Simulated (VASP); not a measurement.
# Vibrational modes of NiI₂

NiI₂ (space group R3̄m, No. 166), a = 3.833 Å and c = 19.379 Å. Drawn is one of the zone-centre modes. The arrows give direction and relative size of each atom's displacement. Modes computed with LDA+U in VASP (10 × 10 × 10 k-points), at the computed lattice constants.

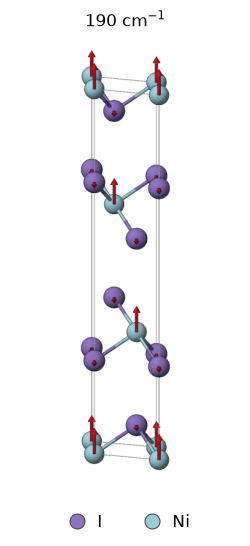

The mode at 190 cm⁻¹: Ni has 81 % of the kinetic energy.

The run is spin-polarised. Its layers are held together partly by dispersion forces, which LDA+U leaves out, so spacings and soft modes between them are uncertain.

Cost of the run (VASP, finite displacements, LDA+U, spin-polarised, NiI2, 3 atoms, k-mesh 10×10×10, cutoff 450 eV): 8.8 min of wall time on 8 MPI ranks of Intel Xeon Platinum 8259CL at 2.50GHz (Skylake/Cascade Lake), shared host.
